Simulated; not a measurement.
# The crystal structure of LuRh₂Si₂

LuRh₂Si₂ in the tetragonal space group I4/mmm, with a = 3.944 Å and c = 9.737 Å. This is the relaxed structure, by PBEsol with D3(BJ) dispersion.

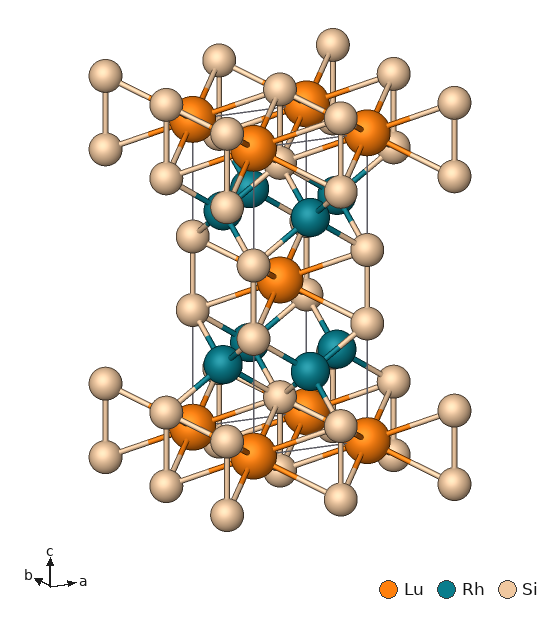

Atoms beyond the cell are drawn where they complete the neighbours of those inside.

Each Lu has eight Si neighbours, 3.02 Å away. Each Rh has four Si neighbours, 2.35 Å away, at the corners of a tetrahedron. The RhSi₄ tetrahedra share edges and corners with one another. Each Si is bound to four Lu, four Rh and one Si. Taken together, the bonds run through the whole crystal in three dimensions.

With 2 formula units in a cell of 151.5 Å³ the density is 9.58 g/cm³. The relaxed cell's volume is 3.9 % smaller than the measured one.

The run (cell relaxation, PBEsol-D3(BJ), LuSi2Rh2, 5 atoms, k-mesh 12×12×12, cutoff 420 eV) took 69 s on 4 threads of Arm Neoverse V1, shared host.
